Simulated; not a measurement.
# AlSiH₃+ (quartet): one geometry, many settings

Aim: run AlSiH₃+ (quartet) at one geometry under a spread of methods and options, and see what each costs and gives.

The runs use an electronic-structure code, Gaussian basis; the settings change from run to run.

25 further runs of the same task are left out: 2 for a known fault of the program, 8 that didn't finish, 15 set aside as unsound or not needed. Runs told in other sessions of the task aren't counted.

## Step 1: What is computed

The geometry is a PBE0/def2-TZVP stationary point (not a proven minimum) of the parent state, kept for this charge and spin.

5 atoms, charge 1, spin multiplicity 4.

Atoms are counted from 1 here; the program's logs count them from 0.

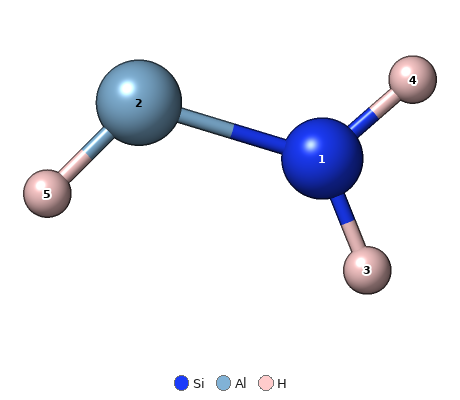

The structure; silicon blue, aluminium light blue, hydrogen pink; atoms are numbered from 1 in the order of the file.

## Step 2: CASSCF(3,4)/6-31G

Contents of in.yaml:

```yaml
crystal:
  periodic: [false, false, false]
  atoms:
    - {symbol: Si, position_ang: [0.000000, 0.049734, 1.130850]}
    - {symbol: Al, position_ang: [0.000000, -0.102648, -1.247806]}
    - {symbol: H, position_ang: [0.000000, 1.267953, 1.991081]}
    - {symbol: H, position_ang: [0.000000, -1.155684, 2.002693]}
    - {symbol: H, position_ang: [0.000000, 1.249712, -2.101556]}
basis:
  gaussian: {orbitals: 6-31G}
total_charge: 1
magnetization: {spin_polarized: false, initial_magnetization: 3}
correlation: {active_space: {window: {electrons: 3, orbitals: 4}}}
output: {forces: true}
```

Launch:

```sh
dft run in.yaml --threads 1 --pin off --events-out ev --progress --plain --max-ram 2393MiB
```

The program printed:

```text
Functional definition: HF
  name "HF"
  cite "Fock, Z. Phys. 61, 126 (1930) doi:10.1007/BF01340294"
  parent pbe
  exchange = exact_x
  correlation = 0
374 factors; integrals over basis functions are off by at most 2.0e-4 eV
mean field evaluation 1: about -14477.7909 eV, gradient 8.2e0 eV
mean field evaluation 2: about -14477.7975 eV, gradient 8.2e0 eV
mean field evaluation 4: about -14478.6597 eV, gradient 1.2e0 eV
mean field evaluation 8: about -14478.7436 eV, gradient 7.9e-2 eV
mean field -14478.74380211 eV, -532.0840206826 hartree, gradient 2.2e-6 eV, S^2 3.750000; 0 other end points of the search recorded, 0 dependent functions left out
reference -14478.74380211 eV, -532.0840206826 hartree; 16, 13 occupied and 16, 19 virtual orbitals, 374 factors
state -14478.74380211 eV, -532.0840206826 hartree
the calculation of the forces begins
Total energy: -14478.74380211 eV, -532.0840206826 hartree
Atom 0 at     0.000000     0.049734     1.130850 Å, force     0.000000     1.217134     4.015555 eV/Å
Atom 1 at     0.000000    -0.102648    -1.247806 Å, force     0.000000    -1.465137    -3.019660 eV/Å
Atom 2 at     0.000000     1.267953     1.991081 Å, force    -0.000000     0.321313    -0.684395 eV/Å
Atom 3 at     0.000000    -1.155684     2.002693 Å, force     0.000000    -0.639201    -0.882342 eV/Å
Atom 4 at     0.000000     1.249712    -2.101556 Å, force    -0.000000     0.565891     0.570842 eV/Å
Dipole moment:    -0.000000    -0.025566    -0.301137 e Å
```

Run time: 0.51 s. Hardware: 1 thread of Arm Neoverse V1, shared host.

From the report: 4 determinants; active occupations 1.00, 1.00, 1.00, 0.00. With so small a space the active step adds no correlation: the energy is the mean field's.

## Step 3: HF (ROHF)/6-31G*

Changes to in.yaml since step 2:

```diff
@@ -9,6 +9,6 @@
 basis:
-  gaussian: {orbitals: 6-31G}
+  gaussian: {orbitals: "6-31G*"}
 total_charge: 1
 magnetization: {spin_polarized: false, initial_magnetization: 3}
-correlation: {active_space: {window: {electrons: 3, orbitals: 4}}}
-output: {forces: true}
+hamiltonian: {xc: hf}
+output: {orbitals: {seedname: orbitals}}
```

Launched as before.

The program printed:

```text
Functional definition: HF
  name "HF"
  cite "Fock, Z. Phys. 61, 126 (1930) doi:10.1007/BF01340294"
  parent pbe
  exchange = exact_x
  correlation = 0
426 factors; integrals over basis functions are off by at most 1.1e-3 eV
mean field evaluation 1: about -14478.8196 eV, gradient 9.5e0 eV
mean field evaluation 2: about -14478.8473 eV, gradient 9.5e0 eV
mean field evaluation 4: about -14480.0120 eV, gradient 1.5e0 eV
mean field evaluation 8: about -14480.1173 eV, gradient 7.8e-1 eV
mean field evaluation 16: about -14480.1657 eV, gradient 1.6e-5 eV
mean field -14480.16566239 eV, -532.1362730841 hartree, gradient 1.6e-5 eV, S^2 3.750000; 0 other end points of the search recorded, 0 dependent functions left out
reference -14480.16566239 eV, -532.1362730841 hartree; 16, 13 occupied and 28, 31 virtual orbitals, 426 factors
Total energy: -14480.16566239 eV, -532.1362730841 hartree
```

Wall time 0.3 s (1 thread of Arm Neoverse V1, shared host).

## Step 4: MP2 on UHF/6-31G

Changes to in.yaml since step 3:

```diff
@@ -9,6 +9,6 @@
 basis:
-  gaussian: {orbitals: "6-31G*"}
+  gaussian: {orbitals: 6-31G}
 total_charge: 1
-magnetization: {spin_polarized: false, initial_magnetization: 3}
-hamiltonian: {xc: hf}
-output: {orbitals: {seedname: orbitals}}
+magnetization: {spin_polarized: true, initial_magnetization: 3}
+correlation: {method: mp2, electrons: valence}
+accuracy: high
```

Launched as before.

The program printed:

```text
Functional definition: HF
  name "HF"
  cite "Fock, Z. Phys. 61, 126 (1930) doi:10.1007/BF01340294"
  parent pbe
  exchange = exact_x
  correlation = 0
718 factors; integrals over basis functions are off by at most 3.9e-9 eV
mean field evaluation 1: about -14477.7225 eV, gradient 8.1e0 eV
mean field evaluation 2: about -14477.7314 eV, gradient 8.1e0 eV
mean field evaluation 4: about -14478.8903 eV, gradient 1.2e0 eV
mean field evaluation 8: about -14478.9402 eV, gradient 6.9e-3 eV
mean field evaluation 16: about -14477.4409 eV, gradient 6.1e0 eV
mean field -14478.94022755 eV, -532.0912391844 hartree, gradient 2.0e-8 eV, S^2 3.796609; 2 other end points of the search recorded, 0 dependent functions left out
10 core orbitals not correlated: weight in the atoms' cores, before any rotation towards them, 1.000 or more for the frozen orbitals, at most 0.000 for the correlated occupied ones
reference -14478.94022755 eV, -532.0912391844 hartree; 6, 3 occupied and 16, 19 virtual orbitals, 718 factors
second order -1.69634345 eV of doubles, -0.00000000 eV of singles
Total energy: -14480.63657100 eV, -532.1535786562 hartree
```

Run time: 0.54 s. Hardware: 1 thread of Arm Neoverse V1, shared host.

From the report: ⟨S²⟩ of the determinant 3.797 (pure quartet: 3.75).

## Step 5: CCSD on UHF/cc-pVDZ

Changes to in.yaml since step 4:

```diff
@@ -9,6 +9,6 @@
 basis:
-  gaussian: {orbitals: 6-31G}
+  gaussian: {orbitals: cc-pVDZ}
 total_charge: 1
 magnetization: {spin_polarized: true, initial_magnetization: 3}
-correlation: {method: mp2, electrons: valence}
-accuracy: high
+correlation: {method: ccsd, electrons: all, diis_vectors: 2}
+scf: {omitted_lower_state_checks: [cluster_reference]}
```

Same command.

The program printed, cut to the lines that bear on the results:

```text
Functional definition: HF
  name "HF"
  cite "Fock, Z. Phys. 61, 126 (1930) doi:10.1007/BF01340294"
  parent pbe
[...]
493 factors; integrals over basis functions are off by at most 1.3e-3 eV
[...]
mean field -14481.30418934 eV, -532.1781131777 hartree, gradient 1.9e-6 eV, S^2 3.785249; 2 other end points of the search recorded, 0 dependent functions left out
reference -14481.30418934 eV, -532.1781131777 hartree; 16, 13 occupied and 35, 38 virtual orbitals, 493 factors
second order -3.39387243 eV of doubles, -0.00000000 eV of singles
cycle   1  -4.05257650 eV  change   -6.6e-1 eV  update   7.9e-2
[...]
cycle  16  -4.43072357 eV  change   -5.7e-7 eV  update   2.3e-5
Total energy: -14485.73491291 eV, -532.3409392657 hartree
Checks for a lower state left out: cluster_reference
```

It took 3.2 s on 1 thread of Arm Neoverse V1, shared host.

From the report: ⟨S²⟩ of the determinant 3.785 (pure quartet: 3.75); correlation -4.4307 eV; T1 0.017; largest double amplitude 0.06.

## Step 6: CCSD/6-31++G**

Changes to in.yaml since step 5:

```diff
@@ -9,6 +9,6 @@
 basis:
-  gaussian: {orbitals: cc-pVDZ}
+  gaussian: {orbitals: "6-31++G**"}
 total_charge: 1
 magnetization: {spin_polarized: true, initial_magnetization: 3}
-correlation: {method: ccsd, electrons: all, diis_vectors: 2}
-scf: {omitted_lower_state_checks: [cluster_reference]}
+hamiltonian: {xc: {name: PBE0}}
+correlation: {method: ccsd, electrons: outside_noble_gas, diis_vectors: 1}
```

Launched as before.

The program printed, cut to the lines that bear on the results:

```text
Functional definition: PBE0
  name "PBE0"
  cite "Adamo & Barone, J. Chem. Phys. 110, 6158 (1999) doi:10.1063/1.478522"
  cite "Perdew, Burke & Ernzerhof, Phys. Rev. Lett. 77, 3865 (1996) doi:10.1103/PhysRevLett.77.3865"
  parent pbe
[...]
541 factors; integrals over basis functions are off by at most 1.1e-3 eV
[...]
mean field -14503.41102830 eV, -532.9905245249 hartree, gradient 7.4e-6 eV, S^2 3.759458; 1 other end points of the search recorded, 0 dependent functions left out
10 core orbitals not correlated: weight in the atoms' cores, before any rotation towards them, 1.000 or more for the frozen orbitals, at most 0.000 for the correlated occupied ones
reference -14480.04776552 eV, -532.1319404540 hartree; 6, 3 occupied and 48, 51 virtual orbitals, 541 factors
second order -3.28946501 eV of doubles, -0.19614585 eV of singles
cycle   1  -3.98985664 eV  change   -5.1e-1 eV  update   6.5e-2
[...]
cycle  16  -4.23353713 eV  change   -1.9e-6 eV  update   8.5e-6
Total energy: -14484.28130265 eV, -532.2875200739 hartree
```

It took 4 s on 1 thread of Arm Neoverse V1, shared host.

From the report: ⟨S²⟩ of the determinant 3.759 (pure quartet: 3.75); correlation -4.2335 eV; T1 0.018; largest double amplitude 0.06. The orbitals are Kohn-Sham ones, so correlation energy and T1 don't compare with those on Hartree-Fock orbitals.

## Step 7: FCI/STO-3G

Changes to in.yaml since step 6:

```diff
@@ -9,6 +9,6 @@
 basis:
-  gaussian: {orbitals: "6-31++G**"}
+  gaussian: {orbitals: STO-3G}
 total_charge: 1
-magnetization: {spin_polarized: true, initial_magnetization: 3}
-hamiltonian: {xc: {name: PBE0}}
-correlation: {method: ccsd, electrons: outside_noble_gas, diis_vectors: 1}
+magnetization: {spin_polarized: false, initial_magnetization: 3}
+correlation: {method: fci, electrons: outside_noble_gas}
+output: {forces: true}
```

Launched as before.

The program printed, cut to the lines that bear on the results:

```text
Functional definition: HF
  name "HF"
  cite "Fock, Z. Phys. 61, 126 (1930) doi:10.1007/BF01340294"
  parent pbe
[...]
353 factors; integrals over basis functions are off by at most 2.6e-8 eV
[...]
mean field -14312.90126981 eV, -525.9894200326 hartree, gradient 1.9e-6 eV, S^2 3.750000; 0 other end points of the search recorded, 0 dependent functions left out
[...]
10 core orbitals not correlated: weight in the atoms' cores, before any rotation towards them, 1.000 or more for the frozen orbitals, at most 0.000 for the correlated occupied ones
reference -14312.90126981 eV, -525.9894200326 hartree; 6, 3 occupied and 5, 8 virtual orbitals, 353 factors
state -14315.34110056 eV, -526.0790821590 hartree
[...]
Total energy: -14315.34110056 eV, -526.0790821590 hartree
Atom 0 at     0.000000     0.049734     1.130850 Å, force     0.000000     1.160573     2.702392 eV/Å
Atom 1 at     0.000000    -0.102648    -1.247806 Å, force     0.000000    -1.664786    -1.347894 eV/Å
Atom 2 at     0.000000     1.267953     1.991081 Å, force     0.000000    -0.237791    -0.903487 eV/Å
Atom 3 at     0.000000    -1.155684     2.002693 Å, force    -0.000000    -0.063238    -1.053403 eV/Å
Atom 4 at     0.000000     1.249712    -2.101556 Å, force    -0.000000     0.805241     0.602392 eV/Å
Dipole moment:     0.000000    -0.075295    -0.665365 e Å
```

Wall time 0.87 s (1 thread of Arm Neoverse V1, shared host).

From the report: 38,556 determinants, symmetry A''.

## Step 8: BCCD on UHF/cc-pVDZ

Changes to in.yaml since step 7:

```diff
@@ -9,6 +9,6 @@
 basis:
-  gaussian: {orbitals: STO-3G}
+  gaussian: {orbitals: cc-pVDZ}
 total_charge: 1
-magnetization: {spin_polarized: false, initial_magnetization: 3}
-correlation: {method: fci, electrons: outside_noble_gas}
-output: {forces: true}
+magnetization: {spin_polarized: true, initial_magnetization: 3}
+correlation: {method: bccd, electrons: outside_noble_gas, diis_vectors: 12}
+scf: {lower_state_search: light}
```

Same command.

The program printed, cut to the lines that bear on the results:

```text
Functional definition: HF
  name "HF"
  cite "Fock, Z. Phys. 61, 126 (1930) doi:10.1007/BF01340294"
  parent pbe
[...]
493 factors; integrals over basis functions are off by at most 1.3e-3 eV
[...]
mean field -14481.30418934 eV, -532.1781131777 hartree, gradient 1.9e-6 eV, S^2 3.785249; 6 other end points of the search recorded, 0 dependent functions left out
determinant -14481.30418934 eV, -532.1781131777 hartree, with singles and doubles -14485.42823760 eV, -532.3296691559 hartree
determinant -14479.31768834 eV, -532.1051106123 hartree, with singles and doubles -14483.41325572 eV, -532.2556199378 hartree
determinant -14478.23935361 eV, -532.0654825422 hartree, with singles and doubles -14482.65258133 eV, -532.2276656693 hartree
determinant -14478.01431411 eV, -532.0572124928 hartree, with singles and doubles -14482.70583884 eV, -532.2296228469 hartree
determinant -14477.95425358 eV, -532.0550053093 hartree, with singles and doubles -14482.81107828 eV, -532.2334903250 hartree
10 core orbitals not correlated: weight in the atoms' cores, before any rotation towards them, 1.000 or more for the frozen orbitals, at most 0.000 for the correlated occupied ones
reference -14481.30418934 eV, -532.1781131777 hartree; 6, 3 occupied and 35, 38 virtual orbitals, 493 factors
second order -3.07412884 eV of doubles, -0.00000000 eV of singles
cycle   1  -4.11957261 eV  change    4.5e-3 eV  update   1.0e-2
[...]
cycle  10  -4.11473176 eV  change    4.6e-6 eV  update   9.9e-6
Total energy: -14485.41892110 eV, -532.3293267808 hartree
```

Wall time 3.2 s (1 thread of Arm Neoverse V1, shared host).

From the report: ⟨S²⟩ of the determinant 3.785 (pure quartet: 3.75); correlation -4.1147 eV; largest double amplitude 0.06.

## Step 9: BCCD on UHF/def2-SVP

Changes to in.yaml since step 8:

```diff
@@ -9,6 +9,5 @@
 basis:
-  gaussian: {orbitals: cc-pVDZ}
+  gaussian: {orbitals: def2-SVP}
 total_charge: 1
 magnetization: {spin_polarized: true, initial_magnetization: 3}
-correlation: {method: bccd, electrons: outside_noble_gas, diis_vectors: 12}
-scf: {lower_state_search: light}
+correlation: {method: bccd, electrons: outside_noble_gas, diis_vectors: 2}
```

Same command.

The program printed, cut to the lines that bear on the results:

```text
Functional definition: HF
  name "HF"
  cite "Fock, Z. Phys. 61, 126 (1930) doi:10.1007/BF01340294"
  parent pbe
[...]
482 factors; integrals over basis functions are off by at most 1.1e-3 eV
[...]
mean field -14476.51662617 eV, -532.0021734763 hartree, gradient 1.6e-6 eV, S^2 3.785476; 6 other end points of the search recorded, 0 dependent functions left out
determinant -14476.51662617 eV, -532.0021734763 hartree, with singles and doubles -14480.61712599 eV, -532.1528640652 hartree
determinant -14474.61666914 eV, -531.9323513434 hartree, with singles and doubles -14478.66241560 eV, -532.0810297834 hartree
determinant -14473.50634639 eV, -531.8915477349 hartree, with singles and doubles -14477.86754139 eV, -532.0518186950 hartree
determinant -14473.29445923 eV, -531.8837610255 hartree, with singles and doubles -14477.95566121 eV, -532.0550570386 hartree
determinant -14473.25380000 eV, -531.8822668263 hartree, with singles and doubles -14478.04660575 eV, -532.0583991887 hartree
10 core orbitals not correlated: weight in the atoms' cores, before any rotation towards them, 1.000 or more for the frozen orbitals, at most 0.000 for the correlated occupied ones
reference -14476.51662617 eV, -532.0021734763 hartree; 6, 3 occupied and 35, 38 virtual orbitals, 482 factors
second order -3.08289000 eV of doubles, -0.00000000 eV of singles
cycle   1  -4.09591684 eV  change    4.6e-3 eV  update   1.1e-2
[...]
cycle  12  -4.09092072 eV  change    9.3e-7 eV  update   6.7e-6
Total energy: -14480.60754689 eV, -532.1525120397 hartree
```

Wall time 3 s (1 thread of Arm Neoverse V1, shared host).

From the report: ⟨S²⟩ of the determinant 3.785 (pure quartet: 3.75); correlation -4.0909 eV; largest double amplitude 0.07.

## Step 10: CCSD on UHF/6-31G*

Changes to in.yaml since step 9:

```diff
@@ -9,5 +9,6 @@
 basis:
-  gaussian: {orbitals: def2-SVP}
+  gaussian: {orbitals: "6-31G*"}
 total_charge: 1
 magnetization: {spin_polarized: true, initial_magnetization: 3}
-correlation: {method: bccd, electrons: outside_noble_gas, diis_vectors: 2}
+correlation: {method: ccsd, electrons: all}
+scf: {lower_state_search: off}
```

Same command.

The program printed, cut to the lines that bear on the results:

```text
Functional definition: HF
  name "HF"
  cite "Fock, Z. Phys. 61, 126 (1930) doi:10.1007/BF01340294"
  parent pbe
[...]
426 factors; integrals over basis functions are off by at most 1.1e-3 eV
[...]
mean field -14480.31325172 eV, -532.1416968920 hartree, gradient 1.2e-6 eV, S^2 3.784006; 0 other end points of the search recorded, 0 dependent functions left out
reference -14480.31325172 eV, -532.1416968920 hartree; 16, 13 occupied and 28, 31 virtual orbitals, 426 factors
second order -3.04124534 eV of doubles, -0.00000000 eV of singles
cycle   1  -3.61663638 eV  change   -5.8e-1 eV  update   8.1e-2
[...]
cycle  12  -4.00305512 eV  change   -2.9e-5 eV  update   3.5e-5
Total energy: -14484.31630684 eV, -532.2888064541 hartree
Checks for a lower state left out: stability, starts, cluster_reference, orbital_swaps, neighbouring_geometries, increment
```

Run time: 1.6 s. Hardware: 1 thread of Arm Neoverse V1, shared host.

From the report: ⟨S²⟩ of the determinant 3.784 (pure quartet: 3.75); correlation -4.0031 eV; T1 0.019; largest double amplitude 0.05.

## Step 11: The runs in one table

Where basis and cores are those of an earlier UCCSDT(Q)/cc-pVDZ run (-14485.6002 eV), and the records show the same count of frozen orbitals and kind of state, the miss against it is given; a blank cell means that this couldn't be shown.

```
                            level         correlated  functions  energy (eV)  from UCCSDT(Q) (meV)    time
                CASSCF(3,4)/6-31G                            32  -14478.7438                        0.51 s
                 HF (ROHF)/6-31G*                            44  -14480.1657                         0.3 s
                 MP2 on UHF/6-31G            valence         32  -14480.6366                        0.54 s
              CCSD on UHF/cc-pVDZ                all         51  -14485.7349                         3.2 s
CCSD/6-31++G** (on PBE0 orbitals)  outside noble gas         64  -14484.2813                           4 s
                       FCI/STO-3G  outside noble gas         21  -14315.3411                        0.87 s
              BCCD on UHF/cc-pVDZ  outside noble gas         51  -14485.4189                 181.3   3.2 s
             BCCD on UHF/def2-SVP  outside noble gas         51  -14480.6075                           3 s
               CCSD on UHF/6-31G*                all         44  -14484.3163                         1.6 s
```

## Step 12: Summary of results

| quantity | value |
| --- | --- |
| runs | 9 |
| quickest | HF (ROHF)/6-31G*, 0.3 s |
| slowest | CCSD/6-31++G** (on PBE0 orbitals), 4 s |

Total energies in different bases, with other cores or another treatment of relativity can't be set against each other. CCSD/6-31++G** (on PBE0 orbitals) took 13 times as long as HF (ROHF)/6-31G*; the jobs differ in more than the method.
